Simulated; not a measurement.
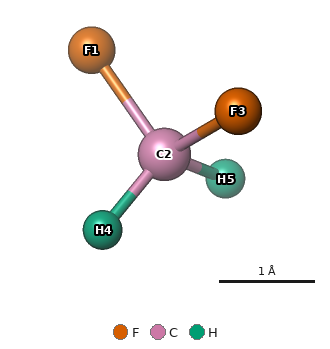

Figure 1. The input geometry (ball-and-stick view, seen at a tilt; atoms are numbered from 1 in the order of the input). Bond lengths as drawn: C–F 1.38 Å and C–H 1.09 Å.

**Run report: CH2F2, geometry relaxation**

The run: geometry relaxation of CH2F2. Method and program: RKS PBE0-D4/def2-TZVP.

Figures and captions count atoms from 1; the log counts them from 0 in places.

## What the program printed
```
Functional definition: PBE0
  name "PBE0"
  cite "Adamo & Barone, J. Chem. Phys. 110, 6158 (1999) doi:10.1063/1.478522"
  cite "Perdew, Burke & Ernzerhof, Phys. Rev. Lett. 77, 3865 (1996) doi:10.1103/PhysRevLett.77.3865"
  parent pbe
  parameter a = 0.25
  parameter kappa = 0.804
  parameter beta = 0.06672455060314922
  exchange = (1 - a)*pbe_x(kappa = kappa, mu = beta*pi^2/3) + a*exact_x
  correlation = pbe_c(beta = beta)
580 factors; their error is unknown
mean field evaluation 1: about -6498.3327 eV, gradient 2.8e1 eV
mean field evaluation 2: about -6498.0570 eV, gradient 3.3e1 eV
mean field evaluation 4: about -6499.4769 eV, gradient 1.2e0 eV
mean field evaluation 8: about -6499.4956 eV, gradient 3.2e-1 eV
mean field evaluation 16: about -6499.4957 eV, gradient 1.3e-5 eV
mean field -6499.49566714 eV, -238.8520602509 hartree, gradient 1.3e-5 eV, S^2 0.000000; 0 other end points of the search recorded, 0 dependent functions left out
the calculation of the forces begins
reference -6499.49568319 eV, -238.8520608407 hartree; 13, 13 occupied and 92, 92 virtual orbitals, 580 factors
relax step   1: F+E_penalty+E_count = -6499.52530092 eV  Δ(F+E_penalty+E_count) = +0.000e0 eV  max|allowed force component| = 2.168e0 eV/Å  Δτ_max = 0.0000 Å  (26 SCF iters, accepted)
these checks for a lower state are left out or cut short: starts, cluster_reference, orbital_swaps, neighbouring_geometries, increment
580 factors; their error is unknown
mean field -6499.55070757 eV, -238.8540829494 hartree, gradient 1.9e-5 eV, S^2 0.000000; 0 other end points of the search recorded, 0 dependent functions left out
the calculation of the forces begins
reference -6499.55072372 eV, -238.8540835429 hartree; 13, 13 occupied and 92, 92 virtual orbitals, 580 factors
relax step   2: F+E_penalty+E_count = -6499.58032126 eV  Δ(F+E_penalty+E_count) = -5.502e-2 eV  max|allowed force component| = 8.628e-1 eV/Å  Δτ_max = 0.0283 Å  (27 SCF iters, accepted)
these checks for a lower state are left out or cut short: starts, cluster_reference, orbital_swaps, neighbouring_geometries, increment
580 factors; their error is unknown
mean field evaluation 32: about -6499.5592 eV, gradient 1.8e-5 eV
mean field -6499.55921376 eV, -238.8543955463 hartree, gradient 1.8e-5 eV, S^2 0.000000; 0 other end points of the search recorded, 0 dependent functions left out
the calculation of the forces begins
reference -6499.55923005 eV, -238.8543961448 hartree; 13, 13 occupied and 92, 92 virtual orbitals, 580 factors
relax step   3: F+E_penalty+E_count = -6499.58883737 eV  Δ(F+E_penalty+E_count) = -8.516e-3 eV  max|allowed force component| = 7.102e-2 eV/Å  Δτ_max = 0.0108 Å  (29 SCF iters, accepted)
these checks for a lower state are left out or cut short: starts, cluster_reference, orbital_swaps, neighbouring_geometries, increment
580 factors; their error is unknown
mean field -6499.55952231 eV, -238.8544068852 hartree, gradient 1.8e-5 eV, S^2 0.000000; 0 other end points of the search recorded, 0 dependent functions left out
the calculation of the forces begins
reference -6499.55953859 eV, -238.8544074836 hartree; 13, 13 occupied and 92, 92 virtual orbitals, 580 factors
relax step   4: F+E_penalty+E_count = -6499.58914581 eV  Δ(F+E_penalty+E_count) = -3.084e-4 eV  max|allowed force component| = 2.163e-2 eV/Å  Δτ_max = 0.0023 Å  (30 SCF iters, accepted)
these checks for a lower state are left out or cut short: starts, cluster_reference, orbital_swaps, neighbouring_geometries, increment
580 factors; their error is unknown
mean field -6499.55954878 eV, -238.8544078579 hartree, gradient 1.8e-5 eV, S^2 0.000000; 0 other end points of the search recorded, 0 dependent functions left out
the calculation of the forces begins
reference -6499.55956507 eV, -238.8544084566 hartree; 13, 13 occupied and 92, 92 virtual orbitals, 580 factors
relax step   5: F+E_penalty+E_count = -6499.58917404 eV  Δ(F+E_penalty+E_count) = -2.823e-5 eV  max|allowed force component| = 3.201e-3 eV/Å  Δτ_max = 0.0010 Å  (30 SCF iters, accepted)
580 factors; their error is unknown
mean field evaluation 64: about -6499.5595 eV, gradient 3.6e-2 eV
```

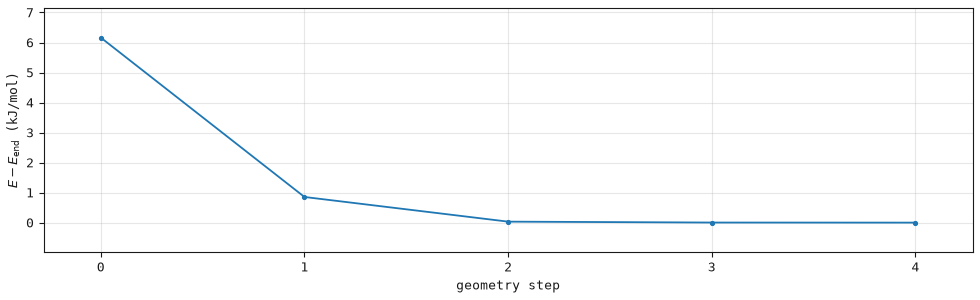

Figure 2. Progress of the relaxation, step by step (the first geometry is step 0 here and step 1 in the log).

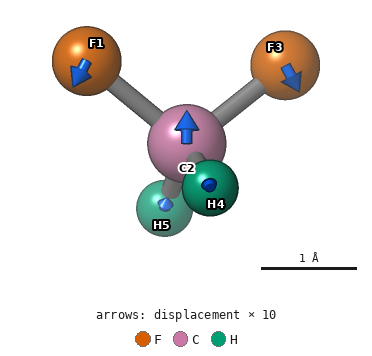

Figure 3. The starting structure with the displacements as blue arrows, magnified 10 times (ball-and-stick view, seen at a tilt). The two geometries are laid on each other by the best rigid fit. The largest move after the best rigid fit is that of C2, 0.036 Å. By element the largest moves are C 0.036 Å, F 0.033 Å, H 0.015 Å. Among the contacts that change: C2–F3 1.379 → 1.351 Å, C2–H4 1.088 → 1.093 Å. Among the angles that change: F1–C2–F3 103.5° → 108.7°, H4–C2–H5 115.9° → 113.1°. After 4 geometry steps the energy has fallen by 6.16 kJ/mol. The largest force component goes from 2.2 to 0.0032 eV/Å. (Atoms are counted from 1 in the order of the input.)

```
mean field -6499.55954878 eV, -238.8544078579 hartree, gradient 1.8e-5 eV, S^2 0.000000; 1 other end points of the search recorded, 0 dependent functions left out
the calculation of the forces begins
reference -6499.55956507 eV, -238.8544084566 hartree; 13, 13 occupied and 92, 92 virtual orbitals, 580 factors
Total energy: -6499.58919033 eV, -238.8554971649 hartree
Atom 0 at    -0.777673     0.819912    -0.034640 Å, force     0.002435    -0.002243    -0.002468 eV/Å
Atom 1 at     0.041160    -0.107205     0.509775 Å, force    -0.000302     0.000685    -0.002934 eV/Å
Atom 2 at     0.733627    -0.708500    -0.482872 Å, force    -0.002688     0.002938    -0.000952 eV/Å
Atom 3 at     0.747097     0.395238     1.176731 Å, force     0.000479    -0.000498     0.003201 eV/Å
Atom 4 at    -0.568084    -0.858962     1.019001 Å, force     0.000076    -0.000883     0.003152 eV/Å
Dipole moment:     0.030998    -0.079920     0.377018 e Å
```

## Trajectory as extended XYZ (Å, eV, eV/Å), 5 frames, from step=1 to step=5
```
5
Properties=species:S:1:pos:R:3:forces:R:3 step=1 energy=-6499.52530
F    -0.7691    0.8148   -0.0661    0.2679  -0.3960   0.9147
C     0.0438   -0.1144    0.5454   -0.1627   0.4432  -2.1679
F     0.7206   -0.6916   -0.5080   -0.1198  -0.0052   1.0404
H     0.7555    0.4001    1.1881    0.0216  -0.0074   0.1081
H    -0.5747   -0.8684    1.0286   -0.0070  -0.0347   0.1047
5
Properties=species:S:1:pos:R:3:forces:R:3 step=2 energy=-6499.58032
F    -0.7800    0.8232   -0.0413    0.2573  -0.3085   0.3087
C     0.0419   -0.1094    0.5213   -0.0605   0.1718  -0.8628
F     0.7349   -0.7088   -0.4907   -0.2036   0.1565   0.4534
H     0.7495    0.3970    1.1785    0.0250   0.0107   0.0529
H    -0.5702   -0.8614    1.0203   -0.0182  -0.0305   0.0478
5
Properties=species:S:1:pos:R:3:forces:R:3 step=3 energy=-6499.58884
F    -0.7763    0.8183   -0.0334   -0.0611   0.0688  -0.0371
C     0.0412   -0.1073    0.5107    0.0035  -0.0059   0.0179
F     0.7325   -0.7076   -0.4808    0.0517  -0.0453  -0.0710
H     0.7478    0.3965    1.1747    0.0073  -0.0047   0.0456
H    -0.5691   -0.8594    1.0167   -0.0013  -0.0129   0.0446
5
Properties=species:S:1:pos:R:3:forces:R:3 step=4 energy=-6499.58915
F    -0.7777    0.8198   -0.0341    0.0007   0.0000  -0.0059
C     0.0412   -0.1073    0.5103   -0.0016   0.0044  -0.0216
F     0.7337   -0.7087   -0.4823   -0.0015   0.0023  -0.0055
H     0.7475    0.3958    1.1760    0.0010  -0.0035   0.0165
H    -0.5686   -0.8592    1.0181    0.0014  -0.0032   0.0165
5
Properties=species:S:1:pos:R:3:forces:R:3 step=5 energy=-6499.58917
F    -0.7777    0.8199   -0.0346    0.0024  -0.0022  -0.0025
C     0.0412   -0.1072    0.5098   -0.0003   0.0007  -0.0029
F     0.7336   -0.7085   -0.4829   -0.0027   0.0029  -0.0010
H     0.7471    0.3952    1.1767    0.0005  -0.0005   0.0032
H    -0.5681   -0.8590    1.0190    0.0001  -0.0009   0.0032
```

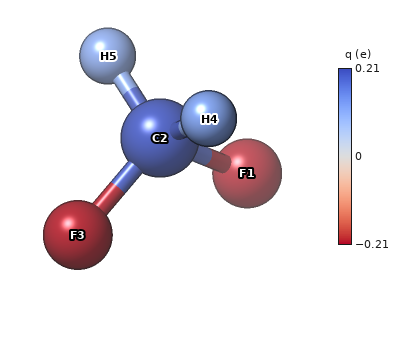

Figure 4. Mulliken charges, as the colour of each atom (ball-and-stick view, seen at a tilt; atoms are numbered from 1 in the order of the input; Mulliken charges depend strongly on the basis). By element: F −0.20, C +0.19 and H +0.10 e.

This output came from the following input.

## The input
```yaml
crystal:
  periodic: [false, false, false]
  atoms:
    - {symbol: F, position_ang: [-0.769072, 0.814845, -0.066098]}
    - {symbol: C, position_ang: [0.043768, -0.114419, 0.545424]}
    - {symbol: F, position_ang: [0.720564, -0.691647, -0.507988]}
    - {symbol: H, position_ang: [0.755545, 0.400124, 1.188098]}
    - {symbol: H, position_ang: [-0.574679, -0.868420, 1.028559]}
basis:
  gaussian: {orbitals: def2-TZVP}
hamiltonian: {xc: pbe0, dispersion: d4}
relax: {f_tol: 0.005, max_steps: 200}
```

Command:
```bash
dft run in.yaml --threads 4 --pin off --events-out ev --progress --plain --max-ram 9574MiB
```

## Results in brief

- outcome: converged
- total energy: −6499.5892 eV
- mean-field energy: −6499.5596 eV
- dispersion energy: −0.0296 eV
- SCF solution under orbital rotations: stable
- largest force (length of the vector) at the end: 0.004 eV/Å
- dipole moment: 1.86 D
- hardware: 4 threads of Arm Neoverse V2, 23 GiB of memory available, shared host
- wall time: 3.3 s (CPU time 11 s)
- peak memory: 0.47 GiB
